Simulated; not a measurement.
# Energy cuts through the bands of monolayer AlCl₃

A single sheet of AlCl₃, cut from the crystal (space group C2/m), with relaxed atoms (a = 5.910 Å in the plane). On the left, the states along lines of the zone; on the right, cuts at fixed wave vector, each scaled to its own maximum. Computed with PBEsol (a plane-wave cutoff of 420 eV and 6 × 6 × 1 k-points). Zero is the highest filled state on the path.

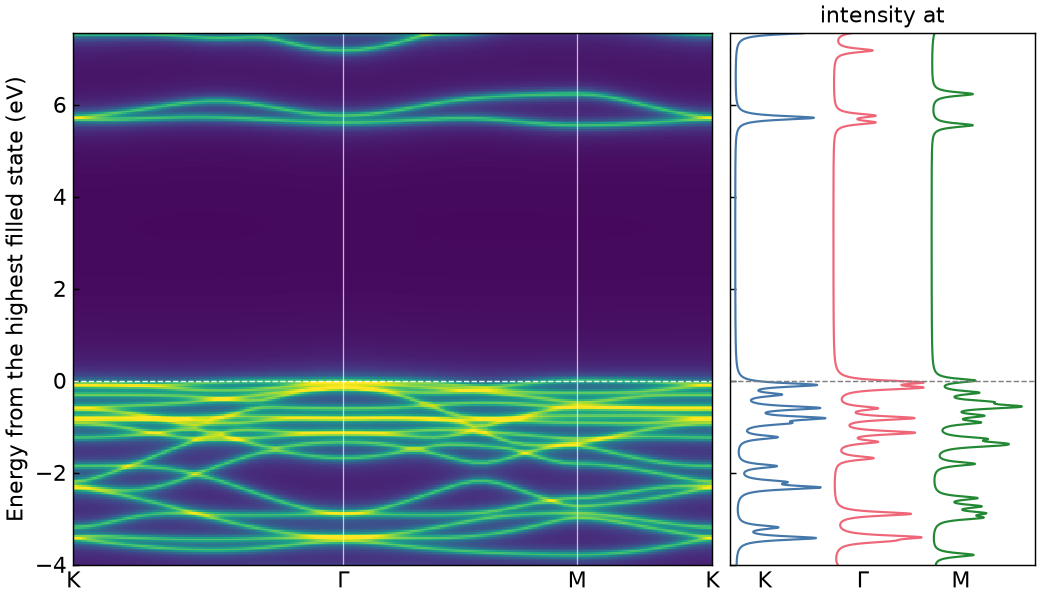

## Questions

1. At which energies does the curve at Γ peak, counting down from zero?
2. Is this a metal or does it have a gap?

## Answers

1. At −0.04 and −0.15 eV (and deeper ones).
2. The gap on the path is 5.55 eV and direct, at M.

For this picture levels are drawn 100 meV wide (full width at half height), and joined by number between the computed points, so a crossing can look like a narrow gap; bright means much weight. The map holds no matrix elements and no lifetime beyond the drawn width, so a measured spectrum would differ in brightness. Photoemission itself sees only the part below zero. Whether AlCl₃ takes this crystal structure at room conditions isn't tested here. Gaps from this functional are too small as a rule. Spin–orbit coupling is left out.

Cost of the run (SCF, states at listed k-points, fields at the nuclei and DOS, PBEsol, AlCl3, 8 atoms, k-mesh 6×6×1, cutoff 420 eV): 7.5 s of wall time on 8 threads of Arm Neoverse V2, shared host.
